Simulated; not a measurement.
## Geometry relaxation, with input and output: AlGaAs₂ (part 1 of 3)

- system: AlGaAs₂ (slab, 16 atoms in the cell)
- method: DFT LDA, scalar-relativistic, plane waves, PAW, no spin polarisation

The structure derives from a Materials Project entry. The input holds or restrains some coordinates. Forces given for the steps count only the free coordinates. It belongs to a series of runs on one base structure; here: clean surface, atoms relaxed.

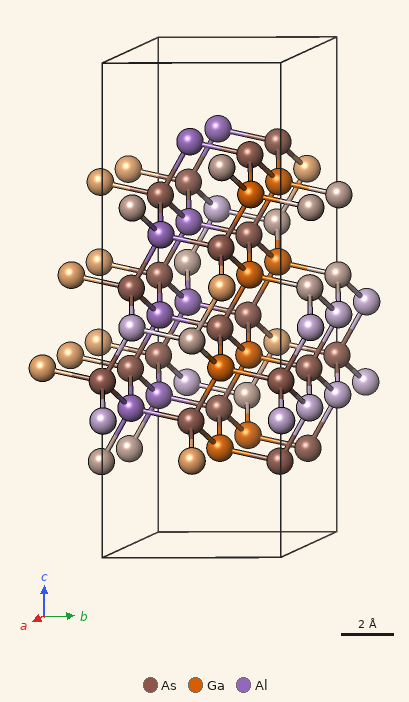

The structure as given in the input (ball-and-stick view of the 2 × 1 repeat of the cell, with the vacuum cut short, seen slightly off an axis; neighbours outside the cell are drawn fainter). An atom can appear more than once, as a periodic image.

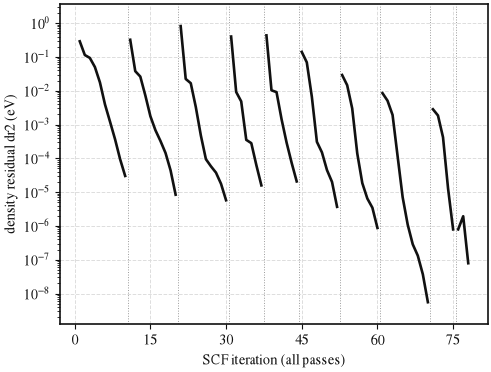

Convergence of the self-consistent field: density residual dr2 against the SCF iteration. The dotted lines part the SCF passes of the relaxation: geometry steps, rejected trials and re-solves on a re-selected basis. The 10 passes take 3 to 10 iterations each, 78 in all.

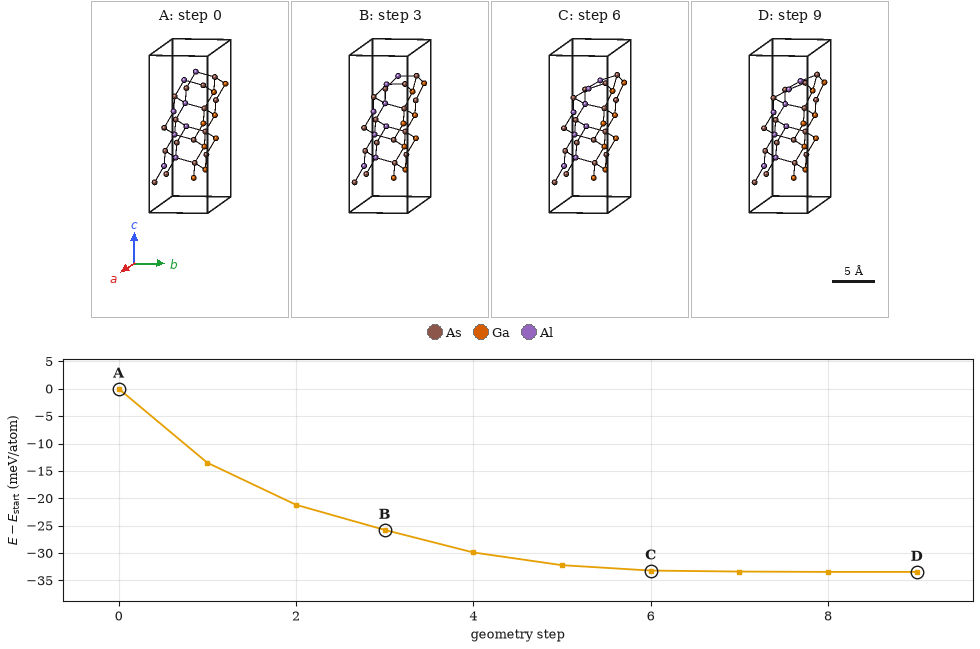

Frames of the restrained relaxation (ball-and-stick view of the 2 × 1 repeat of the cell, with the vacuum cut short (origin shifted), seen slightly off an axis) above the curves, on which the letters mark them (the first geometry is step 0 here and step 1 in the log).

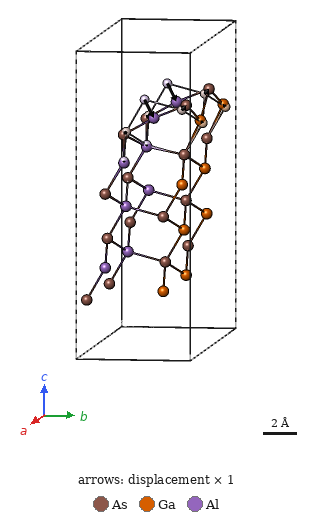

Start (faint) and end (solid) with the displacements as black arrows, at true length (ball-and-stick view of the 2 × 1 repeat of the cell, with the vacuum cut short (origin shifted), seen slightly off an axis). Al16 moves most: 1.25 Å. Largest moves by element: Al 1.25 Å, As 0.43 Å, Ga 0.21 Å. The lattice vectors keep their values. Among the contacts that change: As15–Al16 2.456 → 2.313 Å, As13–Al16 2.453 → 2.335 Å, As13–Ga14 2.457 → 2.524 Å, As9–Al12 2.453 → 2.410 Å. Among the angles that change: As13–Al16–As15 109.2° → 172.7°, Ga14–As15–Al16 109.6° → 78.7°, Ga14–As15–Al16 109.6° → 80.3°. Over 9 geometry steps the energy falls by 33.4 meV per atom. Largest force component: 0.54 eV/Å at the start, 0.028 eV/Å at the end. (Atoms are counted from 1 in the order of the input.)

The input and output of the run follow.

Input
```yaml
crystal:
  lattice:
    - [4.01132287, 0.0, 0.0]
    - [-2.00566143, 6.64751197, 0.0]
    - [0.0, 0.0, 30.4021268178]
  atoms:
    - { symbol: As, position: [0.45495977, 0.90991954, 0.2960319209] }
    - { symbol: Ga, position: [0.27294571, 0.54589142, 0.3101124608] }
    - { symbol: As, position: [0.72710022, 0.45420043, 0.3523388506] }
    - { symbol: Al, position: [0.5451656, 0.0903312, 0.3664132406] }
    - { symbol: As, position: [0.00047607, 0.00095215, 0.4085502004] }
    - { symbol: Ga, position: [0.81846201, 0.63692403, 0.4226307403] }
    - { symbol: As, position: [0.27261652, 0.54523304, 0.4648571301] }
    - { symbol: Al, position: [0.0906819, 0.18136381, 0.4789315201] }
    - { symbol: As, position: [0.54599238, 0.09198476, 0.5210684799] }
    - { symbol: Ga, position: [0.36397832, 0.72795663, 0.5351490199] }
    - { symbol: As, position: [0.81813283, 0.63626565, 0.5773754097] }
    - { symbol: Al, position: [0.63619821, 0.27239642, 0.5914497996] }
    - { symbol: As, position: [0.09150868, 0.18301736, 0.6335867594] }
    - { symbol: Ga, position: [0.90949462, 0.81898924, 0.6476672994] }
    - { symbol: As, position: [0.36364913, 0.72729826, 0.6898936892] }
    - { symbol: Al, position: [0.18171451, 0.36342903, 0.7039680791] }
basis:
  ecutwfc: 420.0
  fft_grid_basis: typed
kpoints:
  mp_grid: { grid: [7, 4, 1] }
hamiltonian:
  xc: lda
  pseudopotentials: { kind: paw }
scf:
  occupations: { method: gaussian, width: 0.05 }
output:
  forces: true
  eigenvalues: true
efield:
  axis: 3
  dipole_correction: true
  ramp_width: 0.04
relax:
  adjacent_minimum: "off"
  f_tol: 0.04
  max_steps: 40
  constraints: [{ sites: [0, 1, 2, 3, 4, 5, 6, 7] }]
```

Launch command:
```bash
dft run input.yaml --threads 2 --pin off --max-ram 4423MiB --backend cpu --events-out ev --progress --plain --runs-dir out
```

What the program printed
```
Warning: crystal.symmetry: narrowed to the stabiliser of the k-point mesh — unitary ops 2 → 1; excluded 1 operation that carries a point of the 7×4×1 mesh (shift [0, 0, 0]) off the mesh (the run samples exactly the mesh kpoints.mp_grid names, as under crystal.symmetry.detect: false, and its converged state has the mesh's symmetry, not the crystal's; ε∞, the Born charges and the force constants of a linear response (`dielectric:` by the response, `phonons.method: dfpt`) are averaged over those of the crystal's operations that the state keeps within a tolerance, where `mesh_tensors`, `unaveraged_element` or `gamma_mean_max_change_ev_ang2` stands beside them; a row that `dielectric.field_direction` solves alone is averaged likewise, with nothing beside; a Γ-centred mesh of equal divisions is mapped onto itself by every operation and keeps the whole group, as does a half-shifted one under kpoints.further_shifts: images)
Engine: dft, aarch64-unknown-linux-gnu
Pseudopotentials: kind: paw
Pseudopotential: As, paw, valence charge 15, recommended cutoff 420 eV (normal), As.paw
Pseudopotential: Ga, paw, valence charge 13, recommended cutoff 420 eV (normal), Ga.paw
Pseudopotential: Al, paw, valence charge 3, recommended cutoff 420 eV (normal), Al.paw
Functional definition: SPW92
  exchange = slater_x
  correlation = pw_c
Crystal: 16 atoms, lattice volume = 810.682 Å³
Basis set: ecut = 420 eV, 15805 PW (Γ)
Bands: 111, of which v1, the nominal top of the filled ones, is band 92 counted from 1 (91 counted from 0)
Symmetry: 1 space group operations
k-points: 15 of 28 (time reversal used)
Non-local potential: As, projectors of the file, l = 0: 2, l = 1: 2, l = 2: 3, l = 3: 1
Non-local potential: Ga, projectors of the file, l = 0: 2, l = 1: 2, l = 2: 3, l = 3: 1
Non-local potential: Al, projectors of the file, l = 0: 2, l = 1: 2, l = 2: 1
PAW form: soft (Blöchl's): semilocal exchange-correlation on the pseudo side does not see the compensation charge
PAW frozen core: As, regenerated for the run's functional, and the local potential with it (the file was generated under x = pbe(κ = 0.804, μ = 0.2195149727645171), c = pbe(β = 0.06672455060314922))
PAW frozen core: Ga, regenerated for the run's functional, and the local potential with it (the file was generated under x = pbe(κ = 0.804, μ = 0.2195149727645171), c = pbe(β = 0.06672455060314922))
PAW frozen core: Al, regenerated for the run's functional, and the local potential with it (the file was generated under x = pbe(κ = 0.804, μ = 0.2195149727645171), c = pbe(β = 0.06672455060314922))
PAW one-centre angular grid: As, 590 points (default); XC on 64 Gauss nodes
PAW one-centre angular grid: Ga, 590 points (default); XC on 64 Gauss nodes
PAW one-centre angular grid: Al, 110 points (default); XC on 64 Gauss nodes
Initial density: superposition of atomic densities (neutral atoms: chi_scale 0, normalization atom), corrected by the library's trained network
Initial wavefunctions: pseudopotential atomic-orbital guess
Functional: x = slater, c = lda
SCF iter   1: F=—  HF=-55069.217193 eV  |F-HF|=—  |Δ(HF+E_count)|=         —  Δρ=3.61e-3  dr2=2.90e-1  ethr=1.77e-3  p=0.022 e·Å  D=4.81e-3 V/Å  ΔV_dip=-0.15 eV  dr2_dipole=3.01e-2  V_vac-E_F(+/−)=5.00/5.15 eV  ⟨swp⟩=6.7  Hψ=6571  notcnv=0  defer=45
efield: sawtooth ramp at fractional position 0.9800 (placed from the atoms, in the widest stretch of the axis that holds none; the zero of the levels goes with the place), width 0.0400; the density the first Hamiltonian is built on has a dipole p = 0.022 e·Å; the dipole correction subtracts the counter field D = 4.81e-3 V/Å, which shifts the + side's vacuum level by -0.15 eV against the − side's; the planar-averaged density in the ramp window peaks in size at 3.8e-6 e/Å³
preconditioner: auto → LDOS  [metal: Δε(μ)=0.009 eV  Ē_g=11.958 eV  σ=0.050 eV  W_gap=0.10  n_scr=140 (ndim 8)  ℏωp=13.3 eV  f_vac=0.504  D(μ)=10.03/eV (n_scr^D=36)  β→1.0]
SCF iter   2: F=—  HF=-55069.185268 eV  |F-HF|=—  |Δ(HF+E_count)|=   3.19e-2  Δρ=1.59e-3  dr2=1.14e-1  ethr=1.58e-4  p=-0.002 e·Å  D=-4.26e-4 V/Å  ΔV_dip=0.01 eV  dr2_dipole=2.35e-2  V_vac-E_F(+/−)=5.03/5.02 eV  ⟨swp⟩=3.0  Hψ=2477  notcnv=0  defer=178
SCF iter   3: F=—  HF=-55069.180240 eV  |F-HF|=—  |Δ(HF+E_count)|=   5.03e-3  Δρ=1.22e-3  dr2=9.34e-2  ethr=6.17e-5  p=0.004 e·Å  D=9.65e-4 V/Å  ΔV_dip=-0.03 eV  dr2_dipole=2.01e-2  V_vac-E_F(+/−)=5.02/5.05 eV  ⟨swp⟩=3.7  Hψ=2770  notcnv=0  defer=178
SCF iter   4: F=—  HF=-55069.172923 eV  |F-HF|=—  |Δ(HF+E_count)|=   7.32e-3  Δρ=8.75e-4  dr2=5.03e-2  ethr=5.08e-5  p=0.003 e·Å  D=6.65e-4 V/Å  ΔV_dip=-0.02 eV  dr2_dipole=1.38e-2  V_vac-E_F(+/−)=5.02/5.04 eV  ⟨swp⟩=2.1  Hψ=1950  notcnv=0  defer=178
SCF iter   5: F=—  HF=-55069.168871 eV  |F-HF|=—  |Δ(HF+E_count)|=   4.05e-3  Δρ=6.26e-4  dr2=1.76e-2  ethr=2.74e-5  p=0.007 e·Å  D=1.65e-3 V/Å  ΔV_dip=-0.05 eV  dr2_dipole=3.67e-3  V_vac-E_F(+/−)=5.02/5.07 eV  ⟨swp⟩=2.0  Hψ=1815  notcnv=0  defer=178
SCF iter   6: F=—  HF=-55069.166746 eV  |F-HF|=—  |Δ(HF+E_count)|=   2.13e-3  Δρ=3.60e-4  dr2=3.93e-3  ethr=9.57e-6  p=0.012 e·Å  D=2.76e-3 V/Å  ΔV_dip=-0.08 eV  dr2_dipole=5.13e-4  V_vac-E_F(+/−)=5.00/5.09 eV  ⟨swp⟩=2.0  Hψ=1927  notcnv=0  defer=178
SCF iter   7: F=—  HF=-55069.166248 eV  |F-HF|=—  |Δ(HF+E_count)|=   4.97e-4  Δρ=2.23e-4  dr2=1.21e-3  ethr=2.14e-6  p=0.015 e·Å  D=3.42e-3 V/Å  ΔV_dip=-0.10 eV  dr2_dipole=4.01e-5  V_vac-E_F(+/−)=4.99/5.09 eV  ⟨swp⟩=2.0  Hψ=2226  notcnv=0  defer=178
SCF iter   8: F=—  HF=-55069.166077 eV  |F-HF|=—  |Δ(HF+E_count)|=   1.71e-4  Δρ=1.24e-4  dr2=3.65e-4  ethr=6.59e-7  p=0.018 e·Å  D=3.92e-3 V/Å  ΔV_dip=-0.12 eV  dr2_dipole=9.65e-6  V_vac-E_F(+/−)=4.98/5.10 eV  ⟨swp⟩=2.0  Hψ=2227  notcnv=0  defer=178
SCF iter   9: F=—  HF=-55069.166022 eV  |F-HF|=—  |Δ(HF+E_count)|=   5.54e-5  Δρ=5.71e-5  dr2=9.40e-5  ethr=1.98e-7  p=0.018 e·Å  D=4.08e-3 V/Å  ΔV_dip=-0.12 eV  dr2_dipole=4.52e-6  V_vac-E_F(+/−)=4.97/5.10 eV  ⟨swp⟩=2.0  Hψ=2270  notcnv=0  defer=178
SCF iter  10: F=-55069.165983 eV  HF=-55069.166013 eV  |F-HF|=3.03e-5  |Δ(HF+E_count)|=   8.88e-6  Δρ=2.92e-5  dr2=3.01e-5  ethr=2.17e-8  p=0.019 e·Å  D=4.18e-3 V/Å  ΔV_dip=-0.13 eV  dr2_dipole=2.49e-6  V_vac-E_F(+/−)=4.97/5.10 eV  ⟨swp⟩=14.6  Hψ=7816  notcnv=0
SCF 1 converged in 10 iterations: F = -55069.165983 eV  dr2 = 3.01e-5
  greatest PAW one-centre occupation: 0.999 electrons in one spin orbital (limit 2), on the As atom at site 0 (counted from 0), in its partial waves of l = 2
relax step   1: F+E_penalty+E_count = -55069.16598283 eV  Δ(F+E_penalty+E_count) = +0.000e0 eV  max|allowed force component| = 5.404e-1 eV/Å  Δτ_max = 0.0000 Å  (10 SCF iters, dr2 threshold 4.00e-5 eV, accepted)
Initial density: handed on by an earlier stage of this run
Initial wavefunctions: those handed on with the density
iter 1 solved again at ethr=2.07e-4 eV; its pass at ethr=3.10e-3 eV (dr2=3.81e-1 eV) is discarded
```

Run time: the LDA relaxation behind this (16 atoms in its input) took 18 min on 2 threads of Arm Neoverse V1, with a peak memory of 1.8 GiB. The host was shared, so the time is rough. The program was a development build.
